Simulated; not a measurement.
## Single-point calculation, with input and output: Ni3Sn4

The run: single-point calculation of Ni3Sn4 (C2, 7 atoms in the cell). Method and program: DFT PBEsol, scalar-relativistic, plane waves, PAW, no spin polarisation.

The structure derives from an entry of the Crystallography Open Database. It belongs to a series of runs on one base structure; here: all Ni atoms moved +0.225 Å, as atom 1 towards its neighbour atom 1 (Ni) at 4.034 A. Figures and captions count atoms from 1; the log counts them from 0 in places.

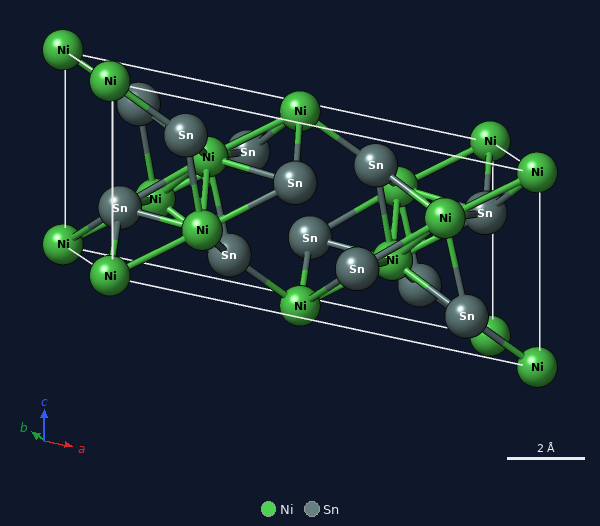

*The structure (ball-and-stick view of the cell 2 times as large as that of the calculation, set on its symmetry axes, seen slightly off an axis).*

Summary

| quantity | value |
| --- | --- |
| outcome | converged |
| space group (tolerance 0.01 Å) | C2 (5) |
| electrons treated | 110 |
| free energy | −41215.5304 eV |
| Fermi energy | 14.686 eV |
| gap on the k-point mesh | none (metallic) |
| pressure | 2.28 GPa |
| largest force (length of the vector) | 1.750 eV/Å |
| hardware | 2 threads of Arm Neoverse V2, 24 GiB of memory available, shared host |
| wall time | 85 s (CPU time 2.8 min) |
| peak memory | 1.4 GiB |

Remarks

The run has no spin polarisation, so a magnetic state may lie lower.

Input
```yaml
crystal:
  lattice:
    - [6.057755383, -2.0171273796, -0.0191415623]
    - [6.057755383, 2.0171273796, -0.0191415623]
    - [-1.3556886664, 0.0, 5.0066172508]
  atoms:
    - { symbol: Ni, position: [-0.0557723826, 0.0557723826, 0.0] }
    - { symbol: Ni, position: [0.160073673, 0.2716184382, 0.3358691994] }
    - { symbol: Ni, position: [0.7283815618, 0.839926327, 0.6641308006] }
    - { symbol: Sn, position: [0.1712275059, 0.1712275059, 0.8110759973] }
    - { symbol: Sn, position: [0.8287724941, 0.8287724941, 0.1889240027] }
    - { symbol: Sn, position: [0.4275223461, 0.4275223461, 0.6870318854] }
    - { symbol: Sn, position: [0.5724776539, 0.5724776539, 0.3129681146] }
basis:
  ecutwfc: 420
kpoints:
  mp_grid: { grid: [10, 10, 8] }
hamiltonian:
  xc: pbesol
scf:
  occupations: { method: gaussian, width: 0.15 }
output:
  forces: true
  stress: true
  eigenvalues: true
```

Launch command:
```bash
dft run input.yaml --threads 2 --pin off --max-ram 5120MiB --backend cpu --events-out ev --progress --plain --runs-dir out
```

Output
```
Engine: dft, aarch64-unknown-linux-gnu
Pseudopotentials: kind: paw
Pseudopotential: Ni, paw, valence charge 18, recommended cutoff 420 eV (normal), Ni.paw
Pseudopotential: Sn, paw, valence charge 14, recommended cutoff 420 eV (normal), Sn.paw
Functional definition: PBEsol
  exchange = pbesol_x
  correlation = pbesol_c
Crystal: 7 atoms, lattice volume = 122.250 Å³
Basis set: ecut = 420 eV, 2381 PW (Γ), exchange–correlation on 90×90×72 points (8 copies of the dense FFT grid, shifted against one another)
Bands: 66, of which v1, the nominal top of the filled ones, is band 55 counted from 1 (54 counted from 0)
Symmetry: 2 space group operations
Space group: C2 (ITA 5), of the structure as read, at distance tolerance 5.0e-5 Å
k-points: 227 of 800 (time reversal used)
Non-local potential: Ni, projectors of the file, l = 0: 3, l = 1: 2, l = 2: 3, l = 3: 1
Non-local potential: Sn, projectors of the file, l = 0: 2, l = 1: 2, l = 2: 2, l = 3: 2
PAW form: soft (Blöchl's): semilocal exchange-correlation on the pseudo side does not see the compensation charge
PAW frozen core: Ni, regenerated for the run's functional, and the local potential with it (the file was generated under x = pbe(κ = 0.804, μ = 0.2195149727645171), c = pbe(β = 0.06672455060314922))
PAW frozen core: Sn, regenerated for the run's functional, and the local potential with it (the file was generated under x = pbe(κ = 0.804, μ = 0.2195149727645171), c = pbe(β = 0.06672455060314922))
PAW one-centre angular grid: Ni, 590 points (default); XC on 64 Gauss nodes
PAW one-centre angular grid: Sn, 590 points (default); XC on 64 Gauss nodes
Initial density: superposition of atomic densities (neutral atoms: chi_scale 0, normalization atom), corrected by the library's trained network
Initial wavefunctions: pseudopotential atomic-orbital guess
Functional: x = pbesol(κ = 0.804, μ = 0.12345679012345678), c = pbesol(β = 0.046)
SCF iter   1: F=—  HF=-41215.550450 eV  |F-HF|=—  |Δ(HF+E_count)|=         —  Δρ=1.36e-2  dr2=1.34e-1  ethr=1.77e-3  ⟨swp⟩=7.0  Hψ=61332  notcnv=0  defer=85
preconditioner: auto → Kerker (q_TF=auto, 2.681 Å⁻¹)  [metal: Δε(μ)=0.010 eV  Ē_g=15.501 eV  σ=0.150 eV  W_gap=0.04  n_scr=36 (ndim 8)  ℏωp=31.1 eV  f_vac=0.000  D(μ)=2.82/eV (n_scr^D=16)]
SCF iter   2: F=—  HF=-41215.532019 eV  |F-HF|=—  |Δ(HF+E_count)|=   1.84e-2  Δρ=3.72e-3  dr2=1.23e-2  ethr=1.22e-4  ⟨swp⟩=2.8  Hψ=27743  notcnv=0  defer=92
SCF iter   3: F=—  HF=-41215.530549 eV  |F-HF|=—  |Δ(HF+E_count)|=   1.47e-3  Δρ=1.04e-3  dr2=1.69e-3  ethr=1.12e-5  ⟨swp⟩=1.2  Hψ=15991  notcnv=0  defer=92
SCF iter   4: F=—  HF=-41215.530319 eV  |F-HF|=—  |Δ(HF+E_count)|=   2.30e-4  Δρ=2.58e-4  dr2=1.19e-4  ethr=1.53e-6  ⟨swp⟩=2.2  Hψ=18136  notcnv=0  defer=92
SCF iter   5: F=—  HF=-41215.530312 eV  |F-HF|=—  |Δ(HF+E_count)|=   7.19e-6  Δρ=6.89e-5  dr2=1.29e-5  ethr=1.08e-7  ⟨swp⟩=2.2  Hψ=21263  notcnv=0  defer=92
SCF iter   6: F=—  HF=-41215.530356 eV  |F-HF|=—  |Δ(HF+E_count)|=   4.41e-5  Δρ=2.62e-5  dr2=1.13e-6  ethr=1.17e-8  ⟨swp⟩=2.0  Hψ=23473  notcnv=0  defer=92
SCF iter   7: F=—  HF=-41215.530356 eV  |F-HF|=—  |Δ(HF+E_count)|=   2.50e-8  Δρ=8.01e-6  dr2=1.01e-7  ethr=1.03e-9  ⟨swp⟩=2.2  Hψ=20858  notcnv=0  defer=92
SCF iter   8: F=-41215.530356 eV  HF=-41215.530356 eV  |F-HF|=4.07e-9  |Δ(HF+E_count)|=   7.85e-9  Δρ=2.05e-6  dr2=7.75e-9  ethr=9.09e-11  ⟨swp⟩=9.2  Hψ=61043  notcnv=0
SCF 1 converged in 8 iterations: F = -41215.530356 eV  dr2 = 7.75e-9
  greatest PAW one-centre occupation: 1.001 electrons in one spin orbital (limit 2), on the Ni atom at site 2 (counted from 0), in its partial waves of l = 1
```

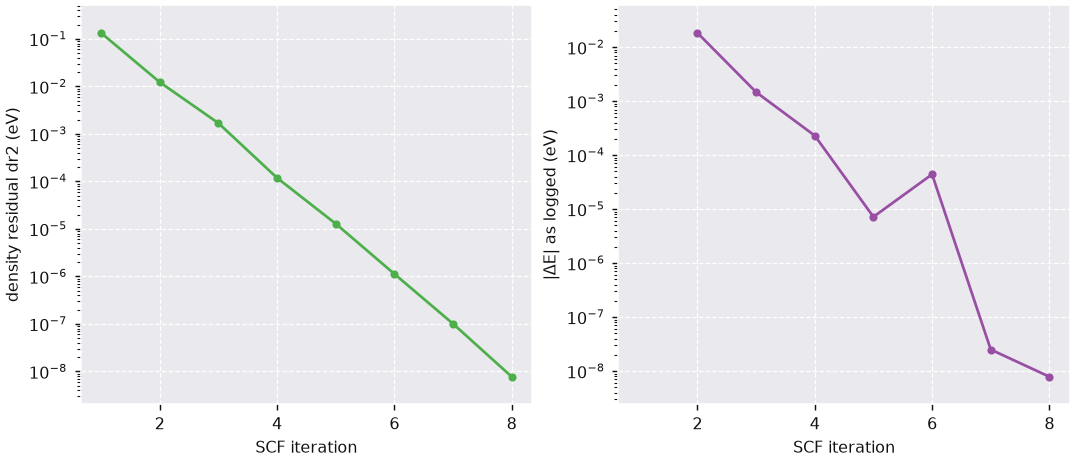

*Convergence of the self-consistent field: density residual dr2 and size of the energy change against the SCF iteration.*

The residual falls at every step.

```
SCF converged after 8 iterations
Free energy (F): -41215.530356 eV
Harris-Foulkes:  -41215.530356 eV  (|F-HF|=4.07e-9)
Internal energy: -41215.499207 eV  (E = F + TS)
E sigma→0 (E₀):  -41215.514781 eV
Entropy (-TS):   -0.031149 eV (-4.450 meV/atom)
Fermi energy:    14.685975 eV
--- Per-component energies (eV) ---
  E_band       = -1147.082745
  E_kinetic    = 1615.513734
  E_local      = -16164.687886  (includes V_loc(G=0)·N_el)
  E_nonlocal   = 1803.144314
  E_hartree    = 7673.744742
  E_xc         = -1773.322657
  E_vxc        = -720.361238  (∫ρ·V_xc dr)
  E_paw        = -21067.480643  (= ΣΔE_a)
  E_vpaw       = -3028.183986  (= ΣTr[D̂ρ^β])
  E_aug_tail   = 0.001464  (compensation charges beyond the density's cutoff)
  E_ewald      = -13304.143502
  E_core_change = 1.731226  (= ΣΔE_core)
  E_smearing   = -0.031149  (= −TS)
  E_closure    = -0.000000  (closes the sum)
  Σ components = -41215.530356   (vs F -41215.530356, Δ=0.00e0)
--- Forces (eV/Å), atoms counted from 1 ---
  atom   1  Ni     0.00000000    -1.75023122     0.00000000
  atom   2  Ni     0.05590153    -1.18471683     0.10670982
  atom   3  Ni    -0.05590153    -1.18471683    -0.10670982
  atom   4  Sn    -0.26937860     0.53369651     0.11788600
  atom   5  Sn     0.26937860     0.53369651    -0.11788600
  atom   6  Sn     0.16148834     1.52612926    -0.31932365
  atom   7  Sn    -0.16148834     1.52612926     0.31932365
  max |Σ_I F_I| component: 1.33e-5 eV/Å
--- Stress (GPa, compression-positive) ---
        1.981692       0.000000       0.152786
        0.000000       3.432720       0.000000
        0.152787       0.000000       1.424876
  P = ⅓ Tr σ = 2.2798 GPa (22.798 kbar)
--- Band table (eV; the first three rows and the last of 227) ---
  k-point 0: bands = ["-88.1977", "-88.1372", "-88.1317", "-48.8171", "-48.7664", "-48.7538", "-48.7494", "-48.7167", "-48.7048", "-48.6890", "-48.6507", "-48.6490", "-6.7711", "-6.7149", "-6.6937", "-6.6577", "-6.6490", "-6.6404", "-6.6221", "-6.5956", "-6.5916", "-6.5709", "-6.5564", "-6.5380", "-6.5355", "-6.5343", "-6.5212", "-6.4896", "-6.4869", "-6.4851", "-6.4574", "-6.4508", "2.9192", "7.1426", "7.2393", "8.2869", "9.5317", "10.3821", "11.1049", "11.5608", "11.6824", "12.0241", "12.0392", "12.2267", "12.4194", "12.4222", "12.8618", "13.0264", "13.1678", "13.1819", "13.2568", "13.4034", "13.8595", "14.3546", "14.5087", "15.1991", "15.5890", "16.5245", "18.8730", "18.9164", "19.1892", "19.5605", "20.2500", "20.7119", "20.8045", "21.6186"]
  k-point 1: bands = ["-88.1977", "-88.1372", "-88.1317", "-48.8171", "-48.7664", "-48.7538", "-48.7494", "-48.7165", "-48.7057", "-48.6882", "-48.6509", "-48.6490", "-6.7712", "-6.7184", "-6.6944", "-6.6507", "-6.6475", "-6.6387", "-6.6168", "-6.6006", "-6.5851", "-6.5724", "-6.5616", "-6.5514", "-6.5430", "-6.5295", "-6.5204", "-6.4910", "-6.4863", "-6.4817", "-6.4538", "-6.4459", "3.0179", "6.8659", "7.4009", "7.8706", "9.7388", "10.2516", "11.3975", "11.5313", "11.7408", "12.0063", "12.0757", "12.3020", "12.3673", "12.4354", "12.8348", "13.0198", "13.1233", "13.1500", "13.2823", "13.5838", "13.8467", "14.4521", "14.7902", "15.1656", "15.4708", "16.7005", "18.0166", "18.4805", "19.4050", "19.7914", "20.2906", "20.4829", "21.1689", "21.6146"]
  k-point 2: bands = ["-88.1977", "-88.1372", "-88.1317", "-48.8171", "-48.7664", "-48.7538", "-48.7494", "-48.7158", "-48.7077", "-48.6863", "-48.6514", "-48.6490", "-6.7693", "-6.7242", "-6.6953", "-6.6457", "-6.6367", "-6.6317", "-6.6156", "-6.6055", "-6.5854", "-6.5723", "-6.5662", "-6.5643", "-6.5558", "-6.5357", "-6.5117", "-6.4922", "-6.4862", "-6.4732", "-6.4484", "-6.4404", "3.3135", "6.2677", "6.9311", "8.3167", "9.2644", "10.5654", "11.3260", "11.7947", "11.8465", "11.9963", "12.0514", "12.2309", "12.4214", "12.5041", "12.7960", "12.8813", "13.0230", "13.1953", "13.3857", "13.7794", "14.2740", "14.5579", "14.7392", "15.7149", "15.8489", "17.0215", "17.2736", "18.0515", "18.6148", "19.2160", "19.6609", "20.8673", "21.5094", "22.0791"]
  k-point 226: bands = ["-88.1977", "-88.1372", "-88.1317", "-48.8171", "-48.7664", "-48.7538", "-48.7495", "-48.7167", "-48.7048", "-48.6890", "-48.6507", "-48.6490", "-6.7742", "-6.7062", "-6.6966", "-6.6760", "-6.6469", "-6.6318", "-6.6250", "-6.6098", "-6.5973", "-6.5694", "-6.5567", "-6.5548", "-6.5380", "-6.5151", "-6.5042", "-6.4996", "-6.4822", "-6.4816", "-6.4580", "-6.4239", "4.7879", "5.0308", "6.0626", "6.5767", "10.7563", "11.1866", "11.6336", "11.7138", "11.9436", "11.9963", "12.2303", "12.3720", "12.5807", "12.6020", "12.6932", "12.8256", "13.0364", "13.1441", "13.2398", "13.6956", "15.2101", "15.4273", "15.5642", "15.6245", "16.0974", "16.8217", "17.5358", "17.9521", "18.3288", "19.0926", "20.1074", "20.1243", "20.5902", "20.9834"]
```

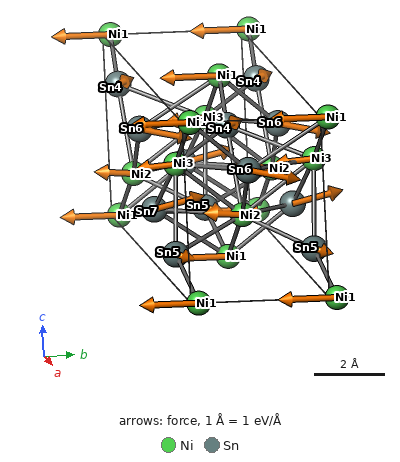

*Forces on the atoms as orange arrows (ball-and-stick view of the cell 2 times as large as that of the calculation, set on its symmetry axes, seen slightly off an axis; atoms are numbered from 1 in the order of the input).*

The largest act on Ni1 (1.75 eV/Å); Sn6, Sn7 (1.57 eV/Å); Ni2, Ni3 (1.19 eV/Å); Sn4, Sn5 (0.61 eV/Å). The geometry is not a stationary point of this energy.
